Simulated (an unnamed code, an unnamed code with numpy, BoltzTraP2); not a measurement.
## CdSe: deformation potentials from strained cells

Wanted: volume and shear deformation potentials of CdSe, with elastic constants from the same runs. The cell was relaxed beforehand at this level; its volume lies 6.3 % under that of the starting entry.

Main program and level: unnamed code; DFT LDA, scalar-relativistic, plane waves, PAW.

### 1. Starting point

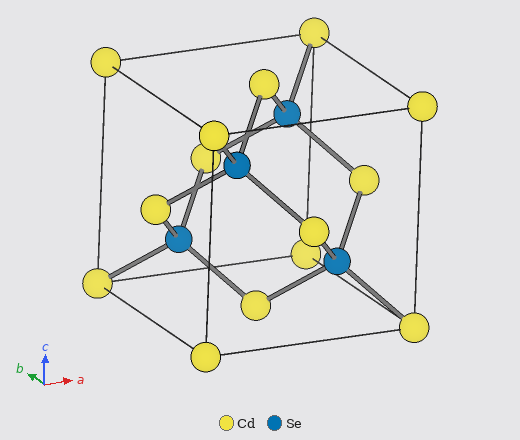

Start, viewed slightly off an axis; cadmium yellow, selenium blue. This picture shows the conventional cell, with its axes. Bonds to atoms that aren't drawn are left out. Some periodic images of atoms are drawn too.

Structure file:

```cif
data_structure
_symmetry_space_group_name_H-M 'P 1'
_symmetry_Int_Tables_number 1
_cell_length_a 4.2482
_cell_length_b 4.2482
_cell_length_c 4.2482
_cell_angle_alpha 60.000
_cell_angle_beta 60.000
_cell_angle_gamma 60.000
_cell_volume 54.21
loop_
_atom_site_label
_atom_site_type_symbol
_atom_site_fract_x
_atom_site_fract_y
_atom_site_fract_z
_atom_site_occupancy
Cd1 Cd 0.00000 0.00000 0.00000 1
Se2 Se 0.25000 0.25000 0.25000 1
```

### 2. Tighter thresholds

The runs that follow take small differences, which need a base closer to rest than an ordinary relaxation gives.

File input.yaml:

```yaml
crystal:
  lattice:
    - [0.0, 3.0039009123, 3.0039009123]
    - [3.0039009123, 0.0, 3.0039009123]
    - [3.0039009123, 3.0039009123, 0.0]
  atoms:
    - { symbol: Cd, position: [0.0, 0.0, 0.0] }
    - { symbol: Se, position: [0.25, 0.25, 0.25] }
kpoints:
  mp_grid: { grid: [10, 10, 10] }
hamiltonian:
  xc: lda
scf:
  occupations: { method: fixed }
output:
  forces: true
  stress: true
  eigenvalues: true
  write_density: true
  write_potential: true
  elf: true
  volumetric_format: npy
relax:
  adjacent_minimum: "off"
  f_tol: 0.001
  max_steps: 60
  cell: { stress_tol: 0.01 }
```

Run with:

```bash
> dft run input.yaml --threads 2 --pin off --max-ram 5120MiB --backend cpu --events-out ev --progress --plain --runs-dir out
```

Numbers of over 12 decimals in the logs are rounded to 6 here.

The log of the run:

```text
Engine: dft, aarch64-unknown-linux-gnu
Pseudopotentials: kind: paw
Pseudopotential: Cd, paw, valence charge 20, recommended cutoff 420 eV (normal), Cd.paw
Pseudopotential: Se, paw, valence charge 16, recommended cutoff 420 eV (normal), Se.paw
Functional definition: SPW92
  exchange = slater_x
  correlation = pw_c
Crystal: 2 atoms, lattice volume = 54.211 Å³
Basis set: ecut = 420 eV, 1067 PW (Γ)
[...]
--- Relaxed structure (1 steps of the walk, 1 accepted, 1 SCFs on fresh bases) ---
  F+E_penalty+E_count = -13502.23765682 eV   max|allowed force component| = 8.558e-17 eV/Å   (the final SCF, on the basis selected at the relaxed cell)
  cell:  # Å, volume = 54.2109 Å³
    - [0.0, 3.0039009123, 3.0039009123]
    - [3.0039009123, 0.0, 3.0039009123]
    - [3.0039009123, 3.0039009123, 0.0]
  atoms:
    - { symbol: Cd, position: [0.0, 0.0, 0.0] }
    - { symbol: Se, position: [0.25, 0.25, 0.25] }
[key lines of the parts left out:]
SCF converged after 6 iterations
Free energy (F): -13502.237657 eV
Fermi energy:    7.702154 eV
P = ⅓ Tr σ = -0.0061 GPa (-0.061 kbar)
```

Run time: 4.6 s. Hardware: 2 threads of Arm Neoverse V2, shared host; peak memory 0.35 GiB.

Little changed from the start: no atom moved by 0.005 Å and no cell edge by 0.1 %.

Numbers from this step:

```yaml
free_energy: -13502.2377 eV
pressure: -0.006078 GPa
energy_per_atom: -6751.1188 eV
volume_per_atom: 27.11 Å³
vbm_k: 0, 0, 0
cbm_k: 0, 0, 0
gap_on_the_ground_state_mesh: 0.4047 eV
direct_gap_on_the_ground_state_mesh: 0.4047 eV
```

### 3. Effective masses

The curvature is taken from levels at small steps around each extremum, in 13 directions and at two step lengths.

input.yaml, the sections that differ from step 2:

```yaml
scf:
  occupations: { method: gaussian, width: 0.01 }
  n_extra_bands: 8
output:
  eigenvalues: true
  eigenstates:
    kpoints:
      - [0.0, 0.0, 0.0]
      - [0.0, 0.003824685, 0.003824685]
      - [0.003824685, 0.0, 0.003824685]
      - [0.003824685, 0.003824685, 0.0]
      - [0.002704461, 0.002704461, 0.005408922]
      - [-0.002704461, 0.002704461, 0.0]
      - [0.002704461, 0.005408922, 0.002704461]
      - [-0.002704461, 0.0, 0.002704461]
      [... 98 more points cut here ...]
checkpoint:
  read: start.run
  write: ck
  compress: false
  write_wavefunctions: false
  write_every: 100000
# crystal, kpoints, hamiltonian: as in step 2
# relax: removed
```

The log of the run:

```text
[...]
Crystal: 2 atoms, lattice volume = 54.211 Å³
Basis set: ecut = 420 eV, 1067 PW (Γ)
Bands: 26, of which v1, the nominal top of the filled ones, is band 18 counted from 1 (17 counted from 0)
Symmetry: 24 space group operations
[...]
k-points: 47 of 1000 (time reversal used)
[...]
--- Band table (eV; the first three rows and the last of 47) ---
  k-point 0: bands = [... 14 lower, 0.0573, 7.7022, 7.7022, 7.7022, 8.1068, 13.5126, 13.5126, 13.5126, ... 4 higher]
  k-point 1: bands = [... 14 lower, 0.0563, 6.6898, 7.6115, 7.6115, 8.9673, 13.3372, 13.6566, 13.6566, ... 4 higher]
  k-point 2: bands = [... 14 lower, 0.0565, 5.4583, 7.3902, 7.3902, 9.6752, 13.3207, 13.9500, 13.9500, ... 4 higher]
  k-point 46: bands = [... 14 lower, 0.5748, 3.4430, 5.3164, 5.3308, 12.3248, 12.5681, 14.5853, 15.3310, ... 4 higher]
[key lines of the parts left out:]
SCF converged after 2 iterations
Free energy (F): -13502.237657 eV
Fermi energy:    7.904628 eV
```

The job ended after 5.4 s (2 threads; peak memory 0.32 GiB; 11 s of CPU time).

This step gave:

| Quantity | Value |
| --- | --- |
| gap | 0.4047 eV |
| least direct gap at the extrema | 0.4047 eV |

Principal masses from central differences at 0.008 and 0.03 1/Å; none where several bands meet, where no mass tensor could be fitted or where the gap at the point is too small for a parabola. Band extrema:

```tsv
band	point	k1	k2	k3	valleys in the zone	degeneracy	E - E_VBM (eV)	direct gap there (eV)	m1 (m_e)	m2 (m_e)	m3 (m_e)	DOS mass of one valley (m_e)	conductivity mass (m_e)	non-parabolicity (1/eV)
conduction	Γ	0	0	0	1	1	0.4047	0.4047	0.0403	0.0403	0.0403	0.0403	0.0403	2.3
valence	Γ	0	0	0	1	3	0	0.4047	-	-	-	-	-	-
```

The refined gap is 0.405 eV, within a few meV of the value on the ground-state mesh. The valence top is threefold here, which spin–orbit coupling would split.

### 4. Strained cell: uniform, +0.5 %

Uniform scaling of the cell gives the volume potentials and the stiffness against it.

The cell differs from the one that the last finished run ended in (a 4.248 → 4.269 Å, b 4.248 → 4.269 Å, c 4.248 → 4.269 Å).

File input.yaml:

```yaml
crystal:
  lattice:
    - [0.0, 3.0189204169, 3.0189204169]
    - [3.0189204169, 0.0, 3.0189204169]
    - [3.0189204169, 3.0189204169, 0.0]
  atoms:
    - { symbol: Cd, position: [0.0, 0.0, 0.0] }
    - { symbol: Se, position: [0.25, 0.25, 0.25] }
kpoints:
  mp_grid: { grid: [8, 8, 8] }
hamiltonian:
  xc: lda
scf:
  occupations: { method: gaussian, width: 0.01 }
  n_extra_bands: 8
output:
  forces: true
  stress: true
  eigenvalues: true
  eigenstates: { kpoints: [[0.0, 0.0, 0.0], [0.0, 0.0, 0.0]] }
  write_potential: true
  volumetric_format: npy
```

The log of the run:

```text
[...]
Crystal: 2 atoms, lattice volume = 55.028 Å³
Basis set: ecut = 420 eV, 1067 PW (Γ)
Bands: 26, of which v1, the nominal top of the filled ones, is band 18 counted from 1 (17 counted from 0)
[... 1 set-up line as in the run before ...]
[...]
k-points: 29 of 512 (time reversal used)
[...]
k-point 0: bands = [... 14 lower, -0.1270, 7.4786, 7.4786, 7.4786, 7.8529, 13.2892, 13.2892, 13.2892, ... 4 higher]
  k-point 1: bands = [... 14 lower, -0.1282, 6.1690, 7.3450, 7.3450, 8.9300, 13.0598, 13.4991, 13.4991, ... 4 higher]
  k-point 2: bands = [... 14 lower, -0.1253, 4.6743, 7.0517, 7.0517, 9.6052, 13.2900, 13.8258, 13.8258, ... 4 higher]
  k-point 28: bands = [... 14 lower, 0.3821, 3.3015, 5.1247, 5.1276, 12.4719, 12.5393, 13.8018, 14.9007, ... 4 higher]
[key lines of the parts left out:]
SCF converged after 6 iterations
Free energy (F): -13502.234600 eV
Fermi energy:    7.665891 eV
P = ⅓ Tr σ = -0.8426 GPa (-8.426 kbar)
```

It took 2.2 s on 2 threads; peak memory 0.3 GiB; 3.9 s of CPU time.

From the run's Fermi level; bands 1 to 18 are filled. Levels at the listed points:

```tsv
k1	k2	k3	band 16 (eV)	band 17 (eV)	band 18 (eV)	band 19 (eV)	band 20 (eV)	band 21 (eV)
0	0	0	-0.1873	-0.1873	-0.1873	0.187	5.623	5.623
0	0	0	-0.1873	-0.1873	-0.1873	0.187	5.623	5.623
```

The pressure is -0.84 GPa.

The run ends at a pressure of -0.84 GPa.

### 5. Strained cell: uniform, -0.5 %

The same strain reversed: the difference of the two runs gives the linear term.

The cell differs from the one that the last finished run ended in (a 4.269 → 4.227 Å, b 4.269 → 4.227 Å, c 4.269 → 4.227 Å).

input.yaml, the sections that differ from step 4:

```yaml
crystal:
  lattice:
    - [0.0, 2.9888814077, 2.9888814077]
    - [2.9888814077, 0.0, 2.9888814077]
    - [2.9888814077, 2.9888814077, 0.0]
  atoms:
    - { symbol: Cd, position: [0.0, 0.0, 0.0] }
    - { symbol: Se, position: [0.25, 0.25, 0.25] }
# kpoints, hamiltonian, scf, output: as in step 4
```

The log of the run:

```text
[...]
Crystal: 2 atoms, lattice volume = 53.402 Å³
Basis set: ecut = 420 eV, 1037 PW (Γ)
Bands: 26, of which v1, the nominal top of the filled ones, is band 18 counted from 1 (17 counted from 0)
[... 1 set-up line as in the run before ...]
[...]
k-points: 29 of 512 (time reversal used)
[...]
k-point 0: bands = [... 14 lower, 0.2444, 7.9328, 7.9328, 7.9328, 8.3667, 13.7407, 13.7407, 13.7407, ... 4 higher]
  k-point 1: bands = [... 14 lower, 0.2430, 6.6036, 7.7910, 7.7910, 9.4415, 13.5231, 13.9594, 13.9594, ... 4 higher]
  k-point 2: bands = [... 14 lower, 0.2462, 5.0502, 7.4806, 7.4806, 10.1101, 13.7909, 14.2957, 14.2957, ... 4 higher]
  k-point 28: bands = [... 14 lower, 0.7977, 3.6071, 5.4411, 5.4657, 12.9915, 13.0545, 14.3126, 15.3545, ... 4 higher]
[key lines of the parts left out:]
SCF converged after 6 iterations
Free energy (F): -13502.234589 eV
Fermi energy:    8.149840 eV
P = ⅓ Tr σ = 0.8965 GPa (8.965 kbar)
```

It took 1.8 s on 2 threads; peak memory 0.32 GiB.

From the run's Fermi level; bands 1 to 18 are filled. Levels at the listed points:

```tsv
k1	k2	k3	band 16 (eV)	band 17 (eV)	band 18 (eV)	band 19 (eV)	band 20 (eV)	band 21 (eV)
0	0	0	-0.2171	-0.2171	-0.2171	0.2168	5.591	5.591
0	0	0	-0.2171	-0.2171	-0.2171	0.2168	5.591	5.591
```

The pressure is 0.90 GPa.

The run ends at a pressure of 0.90 GPa.

### 6. Strained cell: along z, +0.5 %

A stretch along z lowers the symmetry: it can split degenerate edges and shift valleys on the z axis against those on x and y.

The cell differs from the one that the last finished run ended in (a 4.227 → 4.259 Å, b 4.227 → 4.259 Å, c 4.227 → 4.248 Å).

input.yaml, the sections that differ from step 5:

```yaml
crystal:
  lattice:
    - [0.0, 3.0039009123, 3.0189204169]
    - [3.0039009123, 0.0, 3.0189204169]
    - [3.0039009123, 3.0039009123, 0.0]
  atoms:
    - { symbol: Cd, position: [0.0, 0.0, 0.0] }
    - { symbol: Se, position: [0.25, 0.25, 0.25] }
# kpoints, hamiltonian, scf, output: as in step 5
```

The log of the run:

```text
[...]
Crystal: 2 atoms, lattice volume = 54.482 Å³
Basis set: ecut = 420 eV, 1067 PW (Γ)
Bands: 26, of which v1, the nominal top of the filled ones, is band 18 counted from 1 (17 counted from 0)
Symmetry: 8 space group operations
[...]
k-points: 59 of 512 (time reversal used)
[...]
k-point 0: bands = [... 14 lower, -0.0033, 7.6167, 7.6333, 7.6333, 8.0219, 13.4378, 13.4378, 13.4386, ... 4 higher]
  k-point 1: bands = [... 14 lower, -0.0047, 6.3118, 7.4850, 7.4981, 9.0983, 13.2121, 13.6496, 13.6524, ... 4 higher]
  k-point 2: bands = [... 14 lower, -0.0022, 4.7977, 7.1839, 7.2013, 9.7715, 13.4541, 13.9725, 13.9897, ... 4 higher]
  k-point 58: bands = [... 14 lower, 0.3675, 3.2975, 5.6498, 5.6498, 10.5281, 11.2946, 16.5924, 17.8457, ... 4 higher]
[key lines of the parts left out:]
SCF converged after 6 iterations
Free energy (F): -13502.236501 eV
Fermi energy:    7.827693 eV
P = ⅓ Tr σ = -0.2921 GPa (-2.921 kbar)
```

Run time: 3.5 s. Hardware: 2 threads; peak memory 0.35 GiB; 6.8 s of CPU time.

From the run's Fermi level; bands 1 to 18 are filled. Levels at the listed points:

```tsv
k1	k2	k3	band 16 (eV)	band 17 (eV)	band 18 (eV)	band 19 (eV)	band 20 (eV)	band 21 (eV)
0	0	0	-0.211	-0.1944	-0.1944	0.1942	5.61	5.61
0	0	0	-0.211	-0.1944	-0.1944	0.1942	5.61	5.61
```

At this level the gap is 0.39 eV on the k-mesh of the self-consistent run, which can miss the band edges.

### 7. Strained cell: along z, -0.5 %

The opposite sign, so that central differences cancel the even orders.

The cell differs from the one that the last finished run ended in (a 4.259 → 4.238 Å, b 4.259 → 4.238 Å, γ 59.8 → 60.2°).

input.yaml, as its differences from that of step 6:

```diff
@@ -2,4 +2,4 @@
   lattice:
-    - [0.0, 3.0039009123, 3.0189204169]
-    - [3.0039009123, 0.0, 3.0189204169]
+    - [0.0, 3.0039009123, 2.9888814077]
+    - [3.0039009123, 0.0, 2.9888814077]
     - [3.0039009123, 3.0039009123, 0.0]
```

The log of the run:

```text
[...]
Crystal: 2 atoms, lattice volume = 53.940 Å³
Basis set: ecut = 420 eV, 1065 PW (Γ)
Bands: 26, of which v1, the nominal top of the filled ones, is band 18 counted from 1 (17 counted from 0)
[... 1 set-up line as in the run before ...]
[...]
k-points: 59 of 512 (time reversal used)
[...]
k-point 0: bands = [... 14 lower, 0.1205, 7.7736, 7.7736, 7.7901, 8.1931, 13.5881, 13.5887, 13.5887, ... 4 higher]
  k-point 1: bands = [... 14 lower, 0.1190, 6.4566, 7.6337, 7.6467, 9.2688, 13.3666, 13.8027, 13.8062, ... 4 higher]
  k-point 2: bands = [... 14 lower, 0.1216, 4.9230, 7.3268, 7.3443, 9.9397, 13.6210, 14.1280, 14.1474, ... 4 higher]
  k-point 58: bands = [... 14 lower, 0.5118, 3.4413, 5.7357, 5.7357, 10.6375, 11.3949, 16.8571, 18.0487, ... 4 higher]
[key lines of the parts left out:]
SCF converged after 6 iterations
Free energy (F): -13502.236518 eV
Fermi energy:    7.991608 eV
P = ⅓ Tr σ = 0.2872 GPa (2.872 kbar)
```

Wall time 3.3 s (2 threads); peak memory 0.34 GiB.

From the run's Fermi level; bands 1 to 18 are filled. Levels at the listed points:

```tsv
k1	k2	k3	band 16 (eV)	band 17 (eV)	band 18 (eV)	band 19 (eV)	band 20 (eV)	band 21 (eV)
0	0	0	-0.218	-0.218	-0.2015	0.2015	5.596	5.597
0	0	0	-0.218	-0.218	-0.2015	0.2015	5.596	5.597
```

The run ends at a pressure of 0.29 GPa.

### 8. Strained cell: shear along [111], +0.5 %

A shear along [111] gives the trigonal potential and C44. The ions follow it, since the sublattices can shift against each other.

The cell differs from the one that the last finished run ended in (a 4.238 → 4.270 Å, b 4.238 → 4.270 Å, c 4.248 → 4.270 Å, α 59.9 → 59.3°, β 59.9 → 59.3°, γ 60.2 → 59.3°).

input.yaml, the sections that differ from step 7:

```yaml
crystal:
  lattice:
    - [0.0300390091, 3.0189204169, 3.0189204169]
    - [3.0189204169, 0.0300390091, 3.0189204169]
    - [3.0189204169, 3.0189204169, 0.0300390091]
  atoms:
    - { symbol: Cd, position: [0.0, 0.0, 0.0] }
    - { symbol: Se, position: [0.25, 0.25, 0.25] }
relax:
  adjacent_minimum: "off"
  f_tol: 0.002
  max_steps: 30
# kpoints, hamiltonian, scf, output: as in step 7
```

The log of the run:

```text
[...]
k-point 64: bands = [... 14 lower, 0.3551, 2.9661, 6.9287, 6.9287, 10.0214, 14.1307, 14.1307, 14.9403, ... 4 higher]
--- Relaxed structure (3 steps of the walk, 3 accepted, 0 SCFs on fresh bases) ---
  F+E_penalty+E_count = -13502.23557522 eV   max|allowed force component| = 1.977e-5 eV/Å
  atoms:
    - { symbol: Cd, position: [0.00106792, 0.00106792, 0.00106792] }
    - { symbol: Se, position: [0.248932, 0.248932, 0.248932] }
[key lines of the parts left out:]
SCF converged after 5 iterations
Free energy (F): -13502.235575 eV
Fermi energy:    7.917054 eV
P = ⅓ Tr σ = -0.0099 GPa (-0.099 kbar)
```

Run time: 10 s. Hardware: 2 threads; peak memory 0.39 GiB; 20 s of CPU time.

From the run's Fermi level; bands 1 to 18 are filled. Levels at the listed points:

```tsv
k1	k2	k3	band 16 (eV)	band 17 (eV)	band 18 (eV)	band 19 (eV)	band 20 (eV)	band 21 (eV)
0	0	0	-0.262	-0.1896	-0.1896	0.1895	5.487	5.656
0	0	0	-0.262	-0.1896	-0.1896	0.1895	5.487	5.656
```

The relaxation ends 0.6 meV an atom lower, with a largest force component of 2.0e-5 eV/Å.

### 9. Strained cell: shear along [111], -0.5 %

The opposite sign, so that central differences cancel the even orders.

The cell differs from the one that the last finished run ended in (a 4.270 → 4.227 Å, b 4.270 → 4.227 Å, c 4.270 → 4.227 Å, α 59.3 → 60.7°, β 59.3 → 60.7°, γ 59.3 → 60.7°).

input.yaml, the sections that differ from step 8:

```yaml
crystal:
  lattice:
    - [-0.0300390091, 2.9888814077, 2.9888814077]
    - [2.9888814077, -0.0300390091, 2.9888814077]
    - [2.9888814077, 2.9888814077, -0.0300390091]
  atoms:
    - { symbol: Cd, position: [0.0, 0.0, 0.0] }
    - { symbol: Se, position: [0.25, 0.25, 0.25] }
# kpoints, hamiltonian, scf, output, relax: as in step 8
```

The log of the run:

```text
[...]
Crystal: 2 atoms, lattice volume = 54.207 Å³
Basis set: ecut = 420 eV, 1049 PW (Γ)
Bands: 26, of which v1, the nominal top of the filled ones, is band 18 counted from 1 (17 counted from 0)
Symmetry: 6 space group operations
[...]
k-points: 65 of 512 (time reversal used)
[...]
k-point 64: bands = [... 14 lower, 0.3938, 3.0477, 6.8494, 6.8494, 9.8304, 13.9640, 13.9640, 15.0060, ... 4 higher]
--- Relaxed structure (3 steps of the walk, 3 accepted, 0 SCFs on fresh bases) ---
  F+E_penalty+E_count = -13502.23559239 eV   max|allowed force component| = 2.953e-4 eV/Å
  atoms:
    - { symbol: Cd, position: [-0.00110123, -0.00110123, -0.00110123] }
    - { symbol: Se, position: [0.251101, 0.251101, 0.251101] }
[key lines of the parts left out:]
SCF converged after 5 iterations
Free energy (F): -13502.235592 eV
Fermi energy:    7.926603 eV
P = ⅓ Tr σ = -0.0100 GPa (-0.100 kbar)
```

Elapsed: 9.2 s, on 2 threads; peak memory 0.38 GiB.

From the run's Fermi level; bands 1 to 18 are filled. Levels at the listed points:

```tsv
k1	k2	k3	band 16 (eV)	band 17 (eV)	band 18 (eV)	band 19 (eV)	band 20 (eV)	band 21 (eV)
0	0	0	-0.245	-0.245	-0.1804	0.1804	5.531	5.531
0	0	0	-0.245	-0.245	-0.1804	0.1804	5.531	5.531
```

The relaxation ends 0.7 meV an atom lower, with a largest force component of 3.0e-4 eV/Å.

### 10. Deformation potentials

Levels of different cells share no zero. Differences between bands need none; single edges are taken against the potential at the nuclei and a deep semicore band.

This step: DFT LDA, scalar-relativistic, plane waves, PAW (unnamed code with numpy post-processing).

Numbers from this step:

| Quantity | Value |
| --- | --- |
| bulk modulus | 58 GPa |
| conduction volume potential | -4.368 eV, from the deepest semicore band |
| valence volume potential | -2.383 eV, from the deepest semicore band |
| C11 | 70.4 GPa |
| C12 | 51.7 GPa |
| C44 | 24.2 GPa |
| shear deformation potential b | -1.105 eV (Bir-Pikus, valence band at Γ) |
| shear deformation potential d | -2.634 eV (Bir-Pikus, valence band at Γ) |
| volume deformation potential of the gap | -1.986 eV, dE_gap/dlnV |
| pressure coefficient of the gap | 34.3 meV/GPa |

Central differences at +-0.005; hydro per unit volume strain; trig: xy = yz = xz; mean over a degenerate set; potential at the nuclei: smooth potential under a Gaussian of 0.2 Å, mean over atoms; neither reference gives absolute potentials. Deformation, by row:

```tsv
strain	band	point	kx (Å⁻¹)	ky (Å⁻¹)	kz (Å⁻¹)	dE/d(strain), from the electrostatic potential at the nuclei (eV)	the same from the deepest semicore band (eV)	lowest branch less the mean (eV)	highest branch less the mean (eV)
hydro	conduction	Γ	0	0	0	-4.54	-4.368	-	-
hydro	valence	Γ	0	0	0	-2.554	-2.383	0	0
zz	conduction	Γ	0	0	0	-4.545	-4.365	-	-
zz	valence	Γ	0	0	0	-2.558	-2.378	-2.21	1.105
trig	conduction	Γ	0	0	0	-0.052	-0.049	-	-
trig	valence	Γ	0	0	0	0.015	0.017	-9.124	4.562
```

One per cent more volume, by uniform scaling, moves the gap of 0.40 eV by -20 meV.

### 11. What came out

- bulk modulus: 58 GPa
- conduction volume potential: -4.368 eV, from the deepest semicore band
- valence volume potential: -2.383 eV, from the deepest semicore band
- C11: 70.4 GPa
- C12: 51.7 GPa
- C44: 24.2 GPa
- shear deformation potential b: -1.105 eV (Bir-Pikus, valence band at Γ)
- shear deformation potential d: -2.634 eV (Bir-Pikus, valence band at Γ)
- volume deformation potential of the gap: -1.986 eV, dE_gap/dlnV
- pressure coefficient of the gap: 34.3 meV/GPa

**Reading.** The gap changes by -1.99 eV per unit of uniform volume strain, and by 34 meV per GPa of hydrostatic pressure. Uniform shrinking of the cell opens the gap. Differences between bands need no reference. Shifts of a single edge depend on the reference, and neither one used here is absolute. Spin–orbit coupling is left out, which can shift and split bands of the heavier elements.

[Launcher and loader lines and one remark on files are left out of these logs.]

[Logs are printed without paths, hosts, clocks, repeated set-up lines and the standing remarks that a program may print on its own settings, such as how far it seeks lower states.]

[Hosts, paths, dates, database ids (printed as entryN), source tags and the programs' standing remarks are cut or masked in the printed files.]
